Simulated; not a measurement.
# (Et2Al-mu-PSiH3)2 (C₈H₃₂Al₂P₂Si₄): a spread of methods and bases, part 2 of 2

Gaussian basis; the settings change from run to run.

## 4. wB97/cc-pVDZ

This run has multiplicity 3, atoms shaken by 0.03 Å, density fitting with def2-universal-jkfit, the search for lower states set to off.

Input file in.yaml:

```yaml
crystal:
  periodic: [false, false, false]
  atoms:
    - {symbol: Al, position_ang: [-1.240392, 0.776242, -1.288773]}
    - {symbol: C, position_ang: [-3.063941, 0.064033, -1.270012]}
    - {symbol: C, position_ang: [-3.389446, -1.119056, -0.309363]}
    - {symbol: C, position_ang: [-0.612364, 2.121257, -2.560925]}
    - {symbol: C, position_ang: [-0.713454, 1.789115, -4.079759]}
    - {symbol: P, position_ang: [0.406558, -1.180032, -1.348399]}
    - {symbol: Si, position_ang: [2.059556, -0.806201, -2.804644]}
    - {symbol: Si, position_ang: [-0.315947, -3.303614, -1.752432]}
    - {symbol: Al, position_ang: [1.172718, -0.698759, 0.999820]}
    - {symbol: C, position_ang: [3.026704, -0.086439, 1.025101]}
    - {symbol: C, position_ang: [3.425486, 0.599978, 2.307254]}
    - {symbol: C, position_ang: [0.216089, -2.072391, 2.168611]}
    - {symbol: C, position_ang: [0.401179, -1.790856, 3.683696]}
    - {symbol: P, position_ang: [-0.325449, 1.283331, 0.904839]}
    - {symbol: Si, position_ang: [-1.901987, 1.437732, 2.638975]}
    - {symbol: Si, position_ang: [0.698469, 3.241214, 0.974352]}
    - {symbol: H, position_ang: [-3.703308, 0.893359, -1.022473]}
    - {symbol: H, position_ang: [-3.398328, -0.193988, -2.320725]}
    - {symbol: H, position_ang: [-3.129576, -0.888137, 0.741664]}
    - {symbol: H, position_ang: [-2.799451, -2.026008, -0.628008]}
    - {symbol: H, position_ang: [-4.462926, -1.409198, -0.329859]}
    - {symbol: H, position_ang: [-1.216975, 3.089941, -2.347389]}
    - {symbol: H, position_ang: [0.419149, 2.419409, -2.314912]}
    - {symbol: H, position_ang: [-0.125877, 0.844959, -4.305526]}
    - {symbol: H, position_ang: [-0.363018, 2.575071, -4.699726]}
    - {symbol: H, position_ang: [-1.758073, 1.564595, -4.335817]}
    - {symbol: H, position_ang: [1.667537, -1.130538, -4.176386]}
    - {symbol: H, position_ang: [2.485333, 0.619339, -2.675512]}
    - {symbol: H, position_ang: [3.296768, -1.754049, -2.398680]}
    - {symbol: H, position_ang: [-1.028096, -3.790916, -0.564248]}
    - {symbol: H, position_ang: [0.830235, -4.080644, -2.049644]}
    - {symbol: H, position_ang: [-1.305794, -3.299260, -2.945814]}
    - {symbol: H, position_ang: [3.147918, 0.499981, 0.173992]}
    - {symbol: H, position_ang: [3.624078, -1.096915, 0.831855]}
    - {symbol: H, position_ang: [4.466654, 0.849960, 2.348301]}
    - {symbol: H, position_ang: [3.349612, -0.076988, 3.190305]}
    - {symbol: H, position_ang: [2.829704, 1.438609, 2.566617]}
    - {symbol: H, position_ang: [-0.766349, -2.213585, 1.946516]}
    - {symbol: H, position_ang: [0.789825, -3.090171, 1.985700]}
    - {symbol: H, position_ang: [-0.088125, -2.538698, 4.279622]}
    - {symbol: H, position_ang: [1.446435, -1.726162, 4.030249]}
    - {symbol: H, position_ang: [-0.027171, -0.778986, 3.943338]}
    - {symbol: H, position_ang: [-1.223030, 1.893044, 3.872858]}
    - {symbol: H, position_ang: [-2.488369, 0.058340, 2.903229]}
    - {symbol: H, position_ang: [-2.963104, 2.363507, 2.183400]}
    - {symbol: H, position_ang: [-0.189176, 4.284161, 0.428940]}
    - {symbol: H, position_ang: [1.188645, 3.570282, 2.289795]}
    - {symbol: H, position_ang: [1.913772, 3.036428, 0.069803]}
basis:
  gaussian: {orbitals: cc-pVDZ, fitting: {mean_field: def2-universal-jkfit}}
magnetization: {spin_polarized: true, initial_magnetization: 2}
hamiltonian: {xc: {name: wB97}}
scf: {lower_state_search: off}
```

On the command line:

```console
$ dft run in.yaml --threads 2 --pin off --events-out ev --progress --plain --max-ram 32768MiB --backend cuda --devices 0, --max-vram 18GiB
```

The program printed:

```text
Functional definition: wB97
  name "wB97"
  cite "Chai & Head-Gordon, J. Chem. Phys. 128, 084106 (2008) doi:10.1063/1.2834918"
  cite "Becke, J. Chem. Phys. 107, 8554 (1997) doi:10.1063/1.475007"
  parameter omega = 0.4/bohr
  parameter cx1 = 1.13116
  parameter cx2 = -2.74915
  parameter cx3 = 12.0900
  parameter cx4 = -5.71642
  parameter css1 = -2.55352
  parameter css2 = 11.8926
  parameter css3 = -26.9452
  parameter css4 = 17.0927
  parameter cos1 = 3.99051
  parameter cos2 = -17.0066
  parameter cos3 = 1.07292
  parameter cos4 = 8.88211
  # The coefficients of nought are those of the uniform gas.
  exchange = spin_sum(e_x_unif_sr(omega)*poly(b97_u_x, 1, cx1, cx2, cx3, cx4)) + exact_x_lr(omega)
  correlation = spin_sum(e_c_pw_same_spin*poly(b97_u_same, 1, css1, css2, css3, css4))
      + integral(e_c_pw_opposite_spin*poly(b97_u_opposite, 1, cos1, cos2, cos3, cos4))
these checks for a lower state are left out or cut short: stability, starts, cluster_reference, orbital_swaps, neighbouring_geometries, increment
2200 factors; integrals over basis functions are off by at most 3.5e-1 eV
2200 factors; integrals over basis functions are off by at most 3.1e-6 eV
mean field evaluation 1: about -72082.4761 eV, gradient 4.2e1 eV
mean field evaluation 2: about -72087.7501 eV, gradient 3.1e1 eV
mean field evaluation 4: about -72093.2196 eV, gradient 2.6e0 eV
mean field evaluation 8: about -72093.4314 eV, gradient 5.2e-1 eV
mean field evaluation 16: about -72093.4854 eV, gradient 2.6e-2 eV
mean field evaluation 32: about -72093.4856 eV, gradient 2.7e-4 eV
mean field -72093.48558129 eV, -2649.3867283927 hartree, gradient 7.6e-6 eV, S^2 2.013177; 0 other end points of the search recorded, 0 dependent functions left out
reference -72093.48556044 eV, -2649.3867276265 hartree; 97, 95 occupied and 319, 321 virtual orbitals, 2200 factors
Total energy: -72093.48556044 eV, -2649.3867276265 hartree
Checks for a lower state left out: stability, starts, cluster_reference, orbital_swaps, neighbouring_geometries, increment
```

It took 19 s on 1 × H100 (card shared with other runs) with 2 threads of AMD EPYC 7R13, shared host; peak host memory 1.1 GiB.

⟨S²⟩ 2.013.

## 5. SPW92/STO-3G

Set apart from the defaults: charge -1, multiplicity 2, a point charge of 0.50 e beside it, the search for lower states set to off.

Input file in.yaml:

```yaml
crystal:
  periodic: [false, false, false]
  atoms:
    - {symbol: Al, position_ang: [-1.243682, 0.735544, -1.304837]}
    - {symbol: C, position_ang: [-3.107566, 0.059288, -1.251766]}
    - {symbol: C, position_ang: [-3.400785, -1.126847, -0.319871]}
    - {symbol: C, position_ang: [-0.607383, 2.135781, -2.564250]}
    - {symbol: C, position_ang: [-0.729661, 1.745793, -4.046651]}
    - {symbol: P, position_ang: [0.373507, -1.139179, -1.334890]}
    - {symbol: Si, position_ang: [2.083939, -0.814564, -2.764752]}
    - {symbol: Si, position_ang: [-0.306683, -3.247087, -1.750207]}
    - {symbol: Al, position_ang: [1.101103, -0.749520, 0.983118]}
    - {symbol: C, position_ang: [2.995147, -0.150484, 1.020665]}
    - {symbol: C, position_ang: [3.423263, 0.546122, 2.322875]}
    - {symbol: C, position_ang: [0.272434, -2.091290, 2.190531]}
    - {symbol: C, position_ang: [0.409971, -1.759624, 3.685796]}
    - {symbol: P, position_ang: [-0.380205, 1.227594, 0.952988]}
    - {symbol: Si, position_ang: [-1.895176, 1.408205, 2.609137]}
    - {symbol: Si, position_ang: [0.706572, 3.200484, 0.934107]}
    - {symbol: H, position_ang: [-3.756861, 0.926129, -0.985250]}
    - {symbol: H, position_ang: [-3.391994, -0.196875, -2.298978]}
    - {symbol: H, position_ang: [-3.147096, -0.900318, 0.738085]}
    - {symbol: H, position_ang: [-2.808844, -2.026053, -0.595783]}
    - {symbol: H, position_ang: [-4.469151, -1.433498, -0.334430]}
    - {symbol: H, position_ang: [-1.191532, 3.062944, -2.360872]}
    - {symbol: H, position_ang: [0.446869, 2.399935, -2.323093]}
    - {symbol: H, position_ang: [-0.134435, 0.838067, -4.286631]}
    - {symbol: H, position_ang: [-0.379112, 2.546341, -4.734261]}
    - {symbol: H, position_ang: [-1.779188, 1.516894, -4.329925]}
    - {symbol: H, position_ang: [1.665007, -1.122221, -4.176668]}
    - {symbol: H, position_ang: [2.501991, 0.624652, -2.664324]}
    - {symbol: H, position_ang: [3.239174, -1.704604, -2.396508]}
    - {symbol: H, position_ang: [-0.995845, -3.785945, -0.528334]}
    - {symbol: H, position_ang: [0.894634, -4.101303, -2.064266]}
    - {symbol: H, position_ang: [-1.250594, -3.281820, -2.921612]}
    - {symbol: H, position_ang: [3.171517, 0.524253, 0.152143]}
    - {symbol: H, position_ang: [3.639465, -1.039508, 0.829167]}
    - {symbol: H, position_ang: [4.481226, 0.887815, 2.301504]}
    - {symbol: H, position_ang: [3.319706, -0.121781, 3.204079]}
    - {symbol: H, position_ang: [2.803485, 1.444034, 2.535877]}
    - {symbol: H, position_ang: [-0.801286, -2.200007, 1.915766]}
    - {symbol: H, position_ang: [0.727008, -3.085570, 1.974235]}
    - {symbol: H, position_ang: [-0.096054, -2.501852, 4.341241]}
    - {symbol: H, position_ang: [1.473004, -1.721882, 4.005176]}
    - {symbol: H, position_ang: [-0.027046, -0.767945, 3.934739]}
    - {symbol: H, position_ang: [-1.232512, 1.940021, 3.851079]}
    - {symbol: H, position_ang: [-2.466425, 0.046706, 2.882869]}
    - {symbol: H, position_ang: [-3.003564, 2.343586, 2.207790]}
    - {symbol: H, position_ang: [-0.189271, 4.296777, 0.425528]}
    - {symbol: H, position_ang: [1.172767, 3.556980, 2.319341]}
    - {symbol: H, position_ang: [1.890170, 3.055810, 0.020294]}
basis:
  gaussian: {orbitals: STO-3G, point_charges: [{charge: 0.50, position_ang: [8.606, 0.717, -0.308]}]}
total_charge: -1
magnetization: {spin_polarized: true, initial_magnetization: 1}
hamiltonian: {xc: {name: SPW92}}
scf: {lower_state_search: off}
```

Same command.

The program printed:

```text
Functional definition: SPW92
  name "SPW92"
  cite "Dirac, Proc. Camb. Phil. Soc. 26, 376 (1930) doi:10.1017/S0305004100016108"
  cite "Slater, Phys. Rev. 81, 385 (1951) doi:10.1103/PhysRev.81.385"
  cite "Perdew & Wang, Phys. Rev. B 45, 13244 (1992) doi:10.1103/PhysRevB.45.13244"
  exchange = slater_x
  correlation = pw_c
these checks for a lower state are left out or cut short: stability, starts, cluster_reference, orbital_swaps, neighbouring_geometries, increment
1804 factors; integrals over basis functions are off by at most 7.2e-5 eV
mean field evaluation 1: about -70916.0638 eV, gradient 2.8e1 eV
mean field evaluation 2: about -70914.1897 eV, gradient 3.2e1 eV
mean field evaluation 4: about -70920.4627 eV, gradient 7.0e0 eV
mean field evaluation 8: about -70920.6740 eV, gradient 9.2e-2 eV
mean field evaluation 16: about -70920.6741 eV, gradient 4.5e-5 eV
mean field -70920.67407798 eV, -2606.2867006065 hartree, gradient 1.6e-6 eV, S^2 0.750244; 0 other end points of the search recorded, 0 dependent functions left out
reference -70920.67412676 eV, -2606.2867023988 hartree; 97, 96 occupied and 47, 48 virtual orbitals, 1804 factors
Total energy: -70920.67412676 eV, -2606.2867023988 hartree
Checks for a lower state left out: stability, starts, cluster_reference, orbital_swaps, neighbouring_geometries, increment
```

Wall time 8 s (1 × H100 (card shared with other runs) with 2 threads of AMD EPYC 7R13, shared host); peak host memory 0.78 GiB.

⟨S²⟩ 0.750.

## 6. The runs in one table

| level | charge | multiplicity | geometry | functions | energy (eV) | time |
| --- | --- | --- | --- | --- | --- | --- |
| HSE06/def2-mTZVPP | 0 | 3 | shaken | 518 | -72062.668 | 22 s |
| wB97M-V/6-31++G** | 0 | 3 | relaxed | 528 | -72085.949 | 60 s |
| wB97/cc-pVDZ | 0 | 3 | shaken | 416 | -72093.486 | 19 s |
| SPW92/STO-3G | -1 | 2 | relaxed, point charge | 144 | -70920.674 | 8 s |

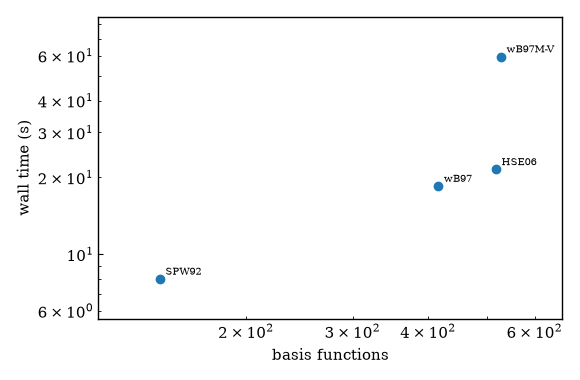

Wall time against the number of basis functions (shared host).

## 7. What came out

This closing draws on all 2 parts.

| quantity | value |
| --- | --- |
| runs | 4 |
| quickest | SPW92/STO-3G, 8 s |
| slowest | wB97M-V/6-31++G**, 60 s |

The runs differ in state or geometry as well as level, so their energies can't be set against each other. Run time spans a factor of 7, from SPW92/STO-3G to wB97M-V/6-31++G**. The jobs differ in tasks and options as well as level.
